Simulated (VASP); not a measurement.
# Ac: convergence with the k-mesh and SCF solver

A convergence test on Ac: the k-mesh and SCF solver. The series runs use PBEsol. The k-mesh tried: 2 2 2; 3 3 3; 4 4 4; 5 5 5; 6 6 6; 8 8 8; 10 10 10; 12 12 12. The SCF solver tried: ALGO = Normal; ALGO = Fast; ALGO = VeryFast; ALGO = All; ALGO = Damped; AMIX = 0.1, BMIX = 0.01; AMIX = 0.8; IMIX = 1, AMIX = 0.2. The start is a computed cell from the Materials Project.

Method: PBEsol; plane waves and PAW (Ac), in VASP 6.6.1.

## (1) Starting point

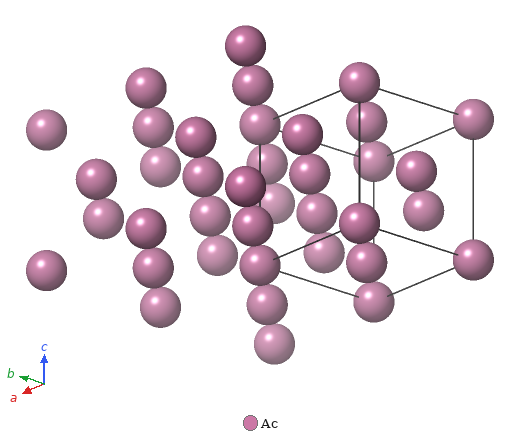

The cell as given, from a free direction (actinium pink). 2×2×1 cells are drawn. This picture shows the conventional cell, with its axes. Some periodic images of atoms are drawn too.

Coordinates:

```cif
data_structure
_symmetry_space_group_name_H-M 'Fm-3m'
_symmetry_Int_Tables_number 225
_cell_length_a 5.6962
_cell_length_b 5.6962
_cell_length_c 5.6962
_cell_angle_alpha 90.000
_cell_angle_beta 90.000
_cell_angle_gamma 90.000
_cell_volume 184.82
loop_
_atom_site_label
_atom_site_type_symbol
_atom_site_symmetry_multiplicity
_atom_site_Wyckoff_symbol
_atom_site_fract_x
_atom_site_fract_y
_atom_site_fract_z
_atom_site_occupancy
Ac1 Ac 4 a 0.00000 0.00000 0.00000 1
```

## (2) K-mesh: 2 2 2

The sum over the zone converges with the mesh, fast for insulators and slowly for metals. PBEsol restores the gradient expansion of exchange and is tuned for the cells of solids.

The input, INCAR:

```
SYSTEM = Ac
PREC = Accurate
ENCUT = 400
EDIFF = 1E-06
NELM = 100
ISMEAR = -1
SIGMA = 0.05
LREAL = .FALSE.
ALGO = Normal
GGA = PS
NBANDS = 11
LASPH = .TRUE.
LORBIT = 11
LWAVE = .FALSE.
LCHARG = .FALSE.
NCORE = 2
ISIF = 2
```

The input, POSCAR:

```
Ac
1.0
    0.0000000000      2.8481055921      2.8481055921
    2.8481055921      0.0000000000      2.8481055921
    2.8481055921      2.8481055921      0.0000000000
Ac
1
Direct
    0.0000000000      0.0000000000      0.0000000000
```

The input, KPOINTS:

```
Automatic mesh
0
Gamma
2 2 2
0 0 0
```

Potentials, in the order of the species: Ac (PBE family, release 64).

Command:

```
$ mpirun -np 2 vasp_std
```

Log:

```text
[banner, memory and clock lines left out]
running    2 mpi-ranks, on    1 nodes
 distrk:  each k-point on    2 cores,    1 groups
 distr:  one band on    2 cores,    1 groups

 POSCAR found type information on POSCAR Ac
 POSCAR found :  1 types and       1 ions
|                                                                             |
|               ----> ADVICE to this user running VASP <----                  |
|                                                                             |
|     You enforced a specific xc type in the INCAR file but a different       |
|     [... a line on the potential file left out ...]
|     I HOPE YOU KNOW WHAT YOU ARE DOING!                                     |
|                                                                             |

 LDA part: xc-table for (Slater+PW92), standard interpolation
 POSCAR, INCAR and KPOINTS ok, starting setup
 FFT: planning ... GRIDC
 FFT: planning ... GRID_SOFT
 FFT: planning ... GRID
 WAVECAR not read
 entering main loop
       N       E                     dE             d eps       ncg     rms          rms(c)
DAV:   1     0.653414299232E+02    0.65341E+02   -0.34602E+03    66   0.654E+02
DAV:   2    -0.330396095186E+00   -0.65672E+02   -0.63042E+02    74   0.194E+02
DAV:   3    -0.564386966906E+01   -0.53135E+01   -0.52380E+01    92   0.551E+01
DAV:   4    -0.610818683093E+01   -0.46432E+00   -0.46264E+00   104   0.174E+01
DAV:   5    -0.614396254882E+01   -0.35776E-01   -0.35766E-01   100   0.322E+00    0.204E+00
DAV:   6    -0.611208234828E+01    0.31880E-01   -0.32646E-02   110   0.108E+00    0.115E+00
DAV:   7    -0.609415260754E+01    0.17930E-01   -0.47777E-02   113   0.121E+00    0.821E-02
DAV:   8    -0.609384291774E+01    0.30969E-03   -0.34498E-03    89   0.453E-01    0.292E-02
DAV:   9    -0.609382667825E+01    0.16239E-04   -0.28626E-04   110   0.121E-01    0.190E-02
DAV:  10    -0.609382744164E+01   -0.76339E-06   -0.13067E-05    94   0.276E-02    0.354E-03
DAV:  11    -0.609382775819E+01   -0.31655E-06   -0.38030E-07    72   0.492E-03
   1 F= -.60938278E+01 E0= -.60748415E+01  d E =-.379725E-01
```

Wall time 4 s (2 MPI ranks of Intel Xeon Platinum 8488C (Sapphire Rapids), shared host); peak memory 0.24 GiB; 4.7 s of CPU time.

Lines that name or quote the potential files are left out of all logs, and their timing lines are given in words.

Parts of OUTCAR (step 2):

```text
ion  position               nearest neighbor table
   1  0.000  0.000  0.000-

  LATTYP: Found a face centered cubic cell.
 ALAT       =     5.6962111842

 Subroutine GETGRP returns: Found 48 space group operations
 (whereof 48 operations were pure point group operations)

The static configuration has the point symmetry O_h .

 Found      3 irreducible k-points:

   k-points           NKPTS =      3   k-points in BZ     NKDIM =      3   number of bands    NBANDS=     11

   dimension x,y,z NGX =    28 NGY =   28 NGZ =   28
   dimension x,y,z NGXF=    56 NGYF=   56 NGZF=   56

   ENCUT  =  400.0 eV  29.40 Ry    5.42 a.u.   6.57  6.57  6.57*2*pi/ulx,y,z

   NELECT =      11.0000    total number of electrons

 k-points in reciprocal lattice and weights: Automatic mesh
   0.00000000  0.00000000  0.00000000       0.125
   0.50000000  0.00000000  0.00000000       0.500
   0.50000000  0.50000000  0.00000000       0.375

 average (electrostatic) potential at core
       1 -71.9922

 E-fermi :   7.0158

 k-point     1 :       0.0000    0.0000    0.0000
  band No.  band energies     occupation
      1     -29.8628      2.00000
      2      -8.9660      2.00000
      3      -8.9660      2.00000
      4      -8.9660      2.00000
      5       1.6357      2.00000
      6       7.3462      0.00270
      7       7.3462      0.00270
      8       7.3462      0.00270
      9       8.5620      0.00000
     10       9.7957      0.00000
    ...

 k-point     2 :       0.5000    0.0000    0.0000
  band No.  band energies     occupation
      1     -29.7825      2.00000
      2     -10.1612      2.00000
      3      -9.1224      2.00000
      4      -9.1224      2.00000
      5       3.7140      2.00000
      6       7.1134      0.24897
      7       7.1134      0.24897
      8       7.5600      0.00004
      9       8.8347      0.00000
     10      10.0062      0.00000
    ...

 k-point     3 :       0.5000    0.5000    0.0000
  band No.  band energies     occupation
    ...
      2     -10.0801      2.00000
      3      -9.3974      2.00000
      4      -9.3974      2.00000
      5       3.8163      2.00000
      6       4.6137      2.00000
      7       8.6909      0.00000
      8       9.8267      0.00000
      9       9.8267      0.00000
     10      10.3393      0.00000
     11      11.1856      0.00000

  Total       -3.6525482     -3.6525482     -3.6525482      0.0000000     -0.0000000      0.0000000
  in kB     -126.6508994   -126.6508994   -126.6508994      0.0000000     -0.0000000      0.0000000
  external PRESSURE =    -126.6508994 kB  Pullay stress =       0.0000000 kB

  energy-cutoff  :      400.00
  volume of cell :       46.21
      direct lattice vectors                 reciprocal lattice vectors
     0.000000000  2.848105592  2.848105592    -0.175555289  0.175555289  0.175555289
     2.848105592  0.000000000  2.848105592     0.175555289 -0.175555289  0.175555289
     2.848105592  2.848105592  0.000000000     0.175555289  0.175555289 -0.175555289

 POSITION                                       TOTAL-FORCE (eV/Angst)
 -----------------------------------------------------------------------------------
      0.00000      0.00000      0.00000         0.000000     -0.000000      0.000000
 -----------------------------------------------------------------------------------
    total drift:                                0.000000      0.000000      0.000000

  FREE ENERGIE OF THE ION-ELECTRON SYSTEM (eV)
  ---------------------------------------------------
  free  energy   TOTEN  =        -6.0938277582 eV

  energy  without entropy=       -6.0558553022  energy(sigma->0) =       -6.07484153

 total charge
# of ion       s       p       d       f       tot
--------------------------------------------------
    1        2.119   5.451   0.779   0.001   8.350
```

This run has no spin polarisation. Its electron count is odd, so without a moment it is a metal by construction. The PAW data sets were made with PBE, which is usual practice but a small mismatch for other functionals.

Numbers from this step:

```yaml
electronic_steps: 11
electrons: 11
bands: 11
irreducible_k_points: 3
symmetry_operations: 48
free_energy_toten: -6.094 eV
energy_at_zero_smearing: -6.075 eV
fermi_energy: 7.016 eV
pressure: -12.67 GPa
metallic: yes
```

The series starts at -6.0748 eV an atom and -12.67 GPa, after 11 cycles in 4 s.

## (3) K-mesh: 3 3 3

INCAR: that of step 2 with these lines changed.

```diff
@@ -15,3 +15,3 @@
 LCHARG = .FALSE.
-NCORE = 2
+KPAR = 2
 ISIF = 2
```

POSCAR is that of step 2.

The input, KPOINTS:

```
Automatic mesh
0
Gamma
3 3 3
0 0 0
```

Command:

```
$ mpirun -np 2 vasp_std
```

Log:

```text
[banner, memory and clock lines left out]
running    2 mpi-ranks, on    1 nodes
[...]
[... a notice as in an earlier step ...]

 LDA part: xc-table for (Slater+PW92), standard interpolation
 POSCAR, INCAR and KPOINTS ok, starting setup
[...]
entering main loop
       N       E                     dE             d eps       ncg     rms          rms(c)
DAV:   1     0.799497357805E+02    0.79950E+02   -0.34249E+03    88   0.657E+02
DAV:   2     0.100798376472E+01   -0.78942E+02   -0.76938E+02   112   0.196E+02
DAV:   3    -0.437345738766E+01   -0.53814E+01   -0.53629E+01   136   0.570E+01
DAV:   4    -0.463989588395E+01   -0.26644E+00   -0.26628E+00   137   0.126E+01
[...]
DAV:   9    -0.461766118414E+01   -0.25612E-04   -0.20795E-04   133   0.106E-01    0.193E-02
DAV:  10    -0.461766277311E+01   -0.15890E-05   -0.73623E-06   133   0.213E-02    0.135E-02
DAV:  11    -0.461766309635E+01   -0.32324E-06   -0.14783E-06    95   0.113E-02
   1 F= -.46176631E+01 E0= -.46029617E+01  d E =-.294029E-01
```

The job ended after 4.4 s (2 MPI ranks; peak memory 0.28 GiB; 5.6 s of CPU time).

Parts of OUTCAR (step 3):

```text
  Total       -1.2754110     -1.2754110     -1.2754110      0.0000000     -0.0000000      0.0000000
  in kB      -44.2244530    -44.2244530    -44.2244530      0.0000000     -0.0000000      0.0000000
  external PRESSURE =     -44.2244530 kB  Pullay stress =       0.0000000 kB

 POSITION                                       TOTAL-FORCE (eV/Angst)
 -----------------------------------------------------------------------------------
      0.00000      0.00000      0.00000        -0.000000      0.000000      0.000000
 -----------------------------------------------------------------------------------
    total drift:                                0.000000      0.000000      0.000000

  FREE ENERGIE OF THE ION-ELECTRON SYSTEM (eV)
  ---------------------------------------------------
  free  energy   TOTEN  =        -4.6176630963 eV

  energy  without entropy=       -4.5882602061  energy(sigma->0) =       -4.60296165

[... 1 part as in an earlier step ...]

[... 2 further parts left out ...]
[key lines of the parts left out:]
E-fermi :   5.8711
```

Against the run before the energy moves by +1471.88 meV an atom and the pressure by +8.24 GPa, after 11 cycles in 4.4 s.

## (4) K-mesh: 4 4 4

INCAR is that of step 3.

POSCAR is that of step 3.

The input, KPOINTS:

```
Automatic mesh
0
Gamma
4 4 4
0 0 0
```

Command:

```
$ mpirun -np 2 vasp_std
```

Log:

```text
[... set-up lines as in an earlier step ...]
 entering main loop
       N       E                     dE             d eps       ncg     rms          rms(c)
DAV:   1     0.858534833556E+02    0.85853E+02   -0.36941E+03   176   0.685E+02
DAV:   2     0.430454536393E+01   -0.81549E+02   -0.79775E+02   200   0.208E+02
DAV:   3    -0.398937474885E+01   -0.82939E+01   -0.79290E+01   264   0.662E+01
DAV:   4    -0.438490239171E+01   -0.39553E+00   -0.39491E+00   292   0.152E+01
[...]
DAV:   9    -0.439070093027E+01   -0.28988E-04   -0.20874E-04   276   0.109E-01    0.120E-02
DAV:  10    -0.439069954189E+01    0.13884E-05   -0.82520E-06   266   0.195E-02    0.783E-03
DAV:  11    -0.439069985289E+01   -0.31100E-06   -0.55217E-07   174   0.625E-03
   1 F= -.43906999E+01 E0= -.43869874E+01  d E =-.742483E-02
```

Run time: 4.6 s. Hardware: 2 MPI ranks; peak memory 0.28 GiB; 6.2 s of CPU time.

OUTCAR, selected parts (step 4):

```text
  Total       -0.4072241     -0.4072241     -0.4072241     -0.0000000      0.0000000      0.0000000
  in kB      -14.1203594    -14.1203594    -14.1203594     -0.0000000      0.0000000      0.0000000
  external PRESSURE =     -14.1203594 kB  Pullay stress =       0.0000000 kB

 POSITION                                       TOTAL-FORCE (eV/Angst)
 -----------------------------------------------------------------------------------
      0.00000      0.00000      0.00000        -0.000000     -0.000000     -0.000000
 -----------------------------------------------------------------------------------
    total drift:                                0.000000      0.000000      0.000000

  FREE ENERGIE OF THE ION-ELECTRON SYSTEM (eV)
  ---------------------------------------------------
  free  energy   TOTEN  =        -4.3906998529 eV

  energy  without entropy=       -4.3832750247  energy(sigma->0) =       -4.38698744

[... 1 part as in an earlier step ...]

[... 2 further parts left out ...]
[key lines of the parts left out:]
E-fermi :   5.7982
```

Against the run before the energy moves by +215.97 meV an atom and the pressure by +3.01 GPa, after 11 cycles in 4.6 s.

## (5) K-mesh: 5 5 5

INCAR is that of step 4.

POSCAR is that of step 4.

The input, KPOINTS:

```
Automatic mesh
0
Gamma
5 5 5
0 0 0
```

Command:

```
$ mpirun -np 2 vasp_std
```

Log:

```text
[... set-up lines as in an earlier step ...]
 entering main loop
       N       E                     dE             d eps       ncg     rms          rms(c)
DAV:   1     0.744158168201E+02    0.74416E+02   -0.35251E+03   220   0.673E+02
DAV:   2     0.229845031600E+01   -0.72117E+02   -0.70742E+02   252   0.198E+02
DAV:   3    -0.411223518583E+01   -0.64107E+01   -0.63198E+01   352   0.592E+01
DAV:   4    -0.440154637680E+01   -0.28931E+00   -0.28828E+00   386   0.123E+01
[...]
DAV:   9    -0.438452249920E+01   -0.21882E-04   -0.12564E-04   338   0.863E-02    0.875E-03
DAV:  10    -0.438452112659E+01    0.13726E-05   -0.50528E-06   332   0.172E-02    0.557E-03
DAV:  11    -0.438452093310E+01    0.19349E-06   -0.32798E-07   189   0.492E-03
   1 F= -.43845209E+01 E0= -.43687058E+01  d E =-.316303E-01
```

Wall time 5.2 s (2 MPI ranks); peak memory 0.29 GiB; 6.6 s of CPU time.

Parts of OUTCAR (step 5):

```text
  Total       -0.4327824     -0.4327824     -0.4327824      0.0000000      0.0000000      0.0000000
  in kB      -15.0065881    -15.0065881    -15.0065881      0.0000000      0.0000000      0.0000000
  external PRESSURE =     -15.0065881 kB  Pullay stress =       0.0000000 kB

 POSITION                                       TOTAL-FORCE (eV/Angst)
 -----------------------------------------------------------------------------------
      0.00000      0.00000      0.00000        -0.000000     -0.000000      0.000000
 -----------------------------------------------------------------------------------
    total drift:                                0.000000      0.000000      0.000000

  FREE ENERGIE OF THE ION-ELECTRON SYSTEM (eV)
  ---------------------------------------------------
  free  energy   TOTEN  =        -4.3845209331 eV

  energy  without entropy=       -4.3528906597  energy(sigma->0) =       -4.36870580

[... 1 part as in an earlier step ...]

[... 2 further parts left out ...]
[key lines of the parts left out:]
E-fermi :   5.8030
```

Against the run before the energy moves by +18.28 meV an atom and the pressure by -0.09 GPa, after 11 cycles in 5.2 s.

## (6) K-mesh: 6 6 6

INCAR is that of step 5.

POSCAR is that of step 5.

The input, KPOINTS:

```
Automatic mesh
0
Gamma
6 6 6
0 0 0
```

Command:

```
$ mpirun -np 2 vasp_std
```

Log:

```text
[... set-up lines as in an earlier step ...]
 entering main loop
       N       E                     dE             d eps       ncg     rms          rms(c)
DAV:   1     0.817343123483E+02    0.81734E+02   -0.36241E+03   352   0.676E+02
DAV:   2     0.228941337737E+01   -0.79445E+02   -0.78213E+02   392   0.206E+02
DAV:   3    -0.423868937977E+01   -0.65281E+01   -0.63194E+01   582   0.613E+01
DAV:   4    -0.450767818705E+01   -0.26899E+00   -0.26684E+00   577   0.117E+01
[...]
DAV:   9    -0.448980711377E+01   -0.21007E-04   -0.12037E-04   605   0.835E-02    0.665E-03
DAV:  10    -0.448980440709E+01    0.27067E-05   -0.99565E-06   567   0.196E-02    0.525E-03
DAV:  11    -0.448980451040E+01   -0.10330E-06   -0.37504E-07   306   0.507E-03
   1 F= -.44898045E+01 E0= -.44830946E+01  d E =-.134198E-01
```

The job ended after 5.8 s (2 MPI ranks; peak memory 0.29 GiB).

OUTCAR, selected parts (step 6):

```text
  Total       -0.5721550     -0.5721550     -0.5721550      0.0000000      0.0000000     -0.0000000
  in kB      -19.8392844    -19.8392844    -19.8392844      0.0000000      0.0000000     -0.0000000
  external PRESSURE =     -19.8392844 kB  Pullay stress =       0.0000000 kB

 POSITION                                       TOTAL-FORCE (eV/Angst)
 -----------------------------------------------------------------------------------
      0.00000      0.00000      0.00000        -0.000000      0.000000     -0.000000
 -----------------------------------------------------------------------------------
    total drift:                                0.000000      0.000000      0.000000

  FREE ENERGIE OF THE ION-ELECTRON SYSTEM (eV)
  ---------------------------------------------------
  free  energy   TOTEN  =        -4.4898045104 eV

  energy  without entropy=       -4.4763847327  energy(sigma->0) =       -4.48309462

[... 1 part as in an earlier step ...]

[... 2 further parts left out ...]
[key lines of the parts left out:]
E-fermi :   5.7713
```

Against the run before the energy moves by -114.39 meV an atom and the pressure by -0.48 GPa, after 11 cycles in 5.8 s.

## (7) K-mesh: 8 8 8

INCAR is that of step 6.

POSCAR is that of step 6.

The input, KPOINTS:

```
Automatic mesh
0
Gamma
8 8 8
0 0 0
```

Command:

```
$ mpirun -np 2 vasp_std
```

Log:

```text
[... set-up lines as in an earlier step ...]
 entering main loop
       N       E                     dE             d eps       ncg     rms          rms(c)
DAV:   1     0.775075343756E+02    0.77508E+02   -0.36027E+03   638   0.671E+02
DAV:   2     0.235791715363E+01   -0.75150E+02   -0.73318E+02   734   0.197E+02
DAV:   3    -0.419839735692E+01   -0.65563E+01   -0.64957E+01  1015   0.623E+01
DAV:   4    -0.448973455224E+01   -0.29134E+00   -0.28039E+00  1033   0.122E+01
[...]
DAV:   9    -0.447614091169E+01   -0.24864E-04   -0.14850E-04  1048   0.924E-02    0.823E-03
DAV:  10    -0.447613968826E+01    0.12234E-05   -0.78348E-06   991   0.191E-02    0.608E-03
DAV:  11    -0.447613980342E+01   -0.11516E-06   -0.31970E-07   563   0.462E-03
   1 F= -.44761398E+01 E0= -.44686721E+01  d E =-.149355E-01
```

It took 6.6 s on 2 MPI ranks; peak memory 0.3 GiB.

OUTCAR, selected parts (step 7):

```text
  Total       -0.5454864     -0.5454864     -0.5454864     -0.0000000     -0.0000000      0.0000000
  in kB      -18.9145595    -18.9145595    -18.9145595     -0.0000000     -0.0000000      0.0000000
  external PRESSURE =     -18.9145595 kB  Pullay stress =       0.0000000 kB

  FREE ENERGIE OF THE ION-ELECTRON SYSTEM (eV)
  ---------------------------------------------------
  free  energy   TOTEN  =        -4.4761398034 eV

  energy  without entropy=       -4.4612043259  energy(sigma->0) =       -4.46867206

[... 2 parts as in an earlier step ...]

[... 2 further parts left out ...]
[key lines of the parts left out:]
E-fermi :   5.7694
```

Against the run before the energy moves by +14.42 meV an atom and the pressure by +0.09 GPa, after 11 cycles in 6.6 s.

(Part 1 of 3 ends here.)

[Lines on the potential files, build, host, timing and source positions are cut from VASP's logs without a mark.]

[Logs are printed without paths, hosts, clocks, repeated set-up lines and the standing remarks that a program may print on its own settings, such as how far it seeks lower states.]

[Hosts, paths, dates, database ids (printed as entryN), source tags and the programs' standing remarks are cut or masked in the printed files.]

[A measured line is paired with the nearest computed mode of its activity, which favours agreement.]

[In band tables of VASP the shares of atoms and orbitals are scaled to a sum of 1 inside the atoms' spheres.]
